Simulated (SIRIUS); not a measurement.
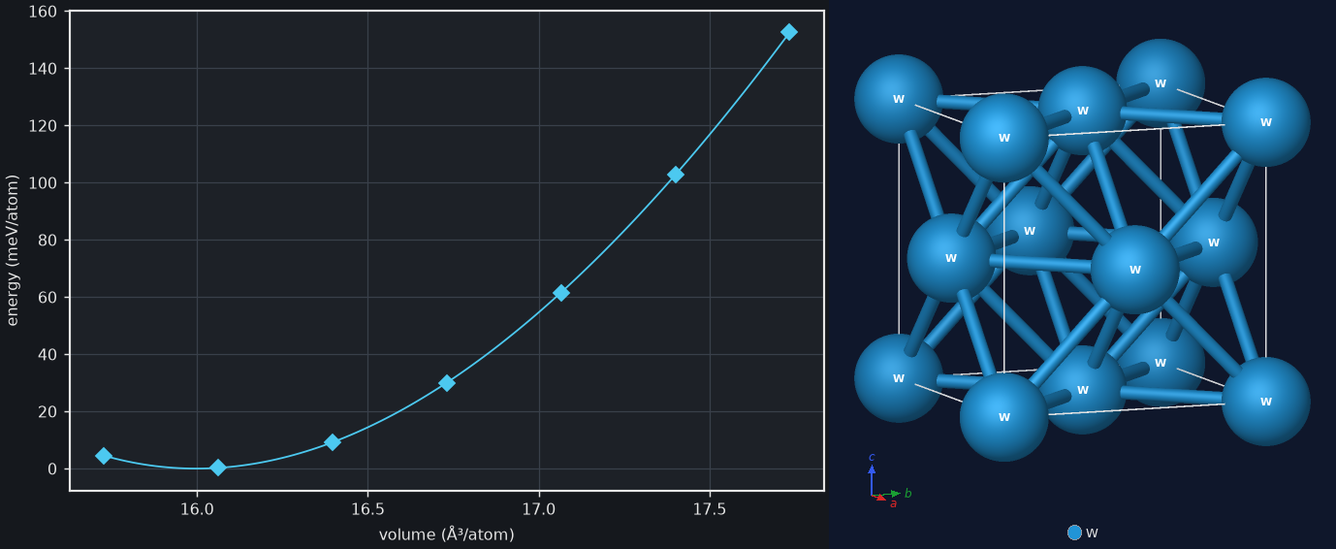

Computed with SIRIUS 7.12.0: all-electron LAPW DFT, no spin polarisation; energies at scaled volumes of the given cell, shape and fractions fixed, counted from the fit's minimum, third-order Birch-Murnaghan fit. Level: PBEsol.

- k mesh: 11×11×11
- occupations: Fermi–Dirac
- smearing width: 0.05 eV
- potentials: all electron FP LAPW
- program settings: basis apw+lo standard, gk cutoff 3.52 1/bohr, pw cutoff 20 1/bohr

Starting cell:
```
W
1.0
     0.00000    2.03000    2.03000
     2.03000    0.00000    2.03000
     2.03000    2.03000    0.00000
W
1
Direct
  0.00000 0.00000 0.00000
```

Figure. Energy against volume for W, space group Fm-3m (No. 225). The conventional cell is drawn beside the plot.

A third-order Birch–Murnaghan fit gives V0 = 16.00 Å³/atom, B0 = 309 GPa and B′ = 4.1. The energy is 5 meV/atom at volume 15.73 Å³/atom and 153 meV/atom at 17.73 Å³/atom; the lowest computed point is at volume 16.06 Å³/atom (0 meV/atom), in a single well.

The PBEsol equation of state behind this took 4.6 min on one thread of Arm Neoverse V1. The host was shared with other jobs, which can slow a run.
